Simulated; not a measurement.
# GaN: electron bands under strain

GaN, hexagonal, space group P6₃mc (No. 186), a = 3.180 Å and c = 5.166 Å. Calculated with the LDA functional (a plane-wave cutoff of 420 eV and 9 × 9 × 4 k-points). Changes of the cell edges count from the unstrained cell. Each panel has its zero at its own valence-band top.

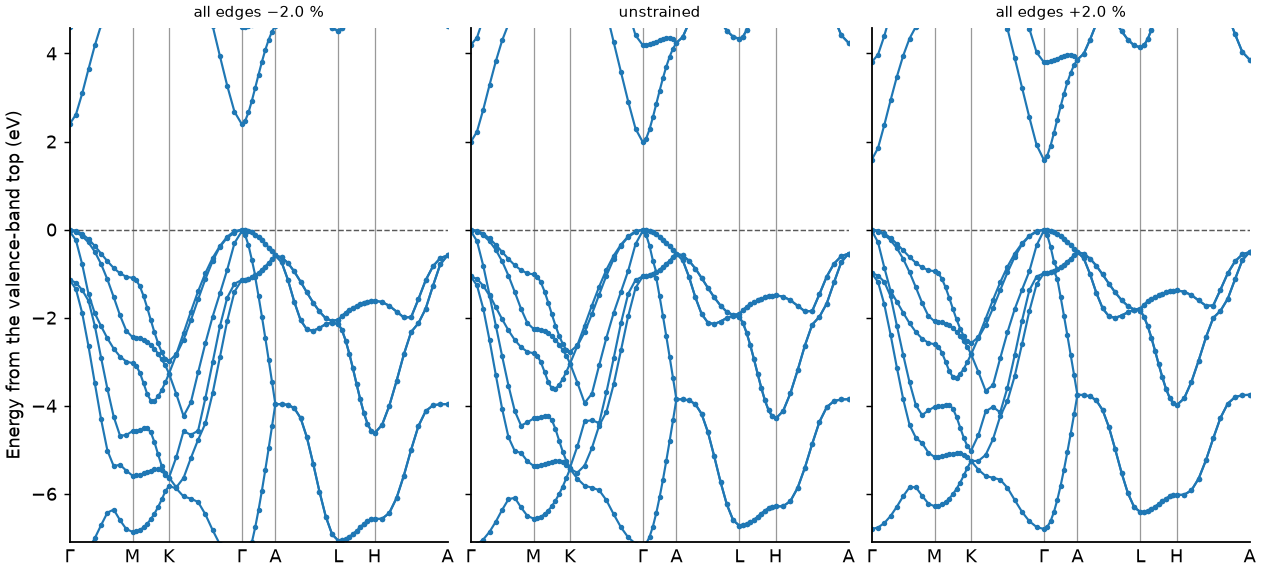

| cell | gap on the path (eV) | smallest vertical gap (eV) | valence top | conduction bottom |
| --- | --- | --- | --- | --- |
| all edges −2.0 % | 2.40 | 2.40 | Γ | Γ |
| unstrained | 1.99 | 1.99 | Γ | Γ |
| all edges +2.0 % | 1.59 | 1.59 | Γ | Γ |

The gap on this path is largest at all edges −2.0 %, 2.40 eV, and smallest at all edges +2.0 %, 1.59 eV. LDA as a rule gives too small a gap, so the measured one is probably larger.

Measured cost of the runs behind these results (SCF and bands, LDA, GaN, 4 atoms, k-mesh 9×9×4, cutoff 420 eV): 3 runs, 1.2 to 1.5 s each, on 1 × NVIDIA GB200 (shared by up to 2 runs) with 16 threads of Arm Neoverse V2, shared host.
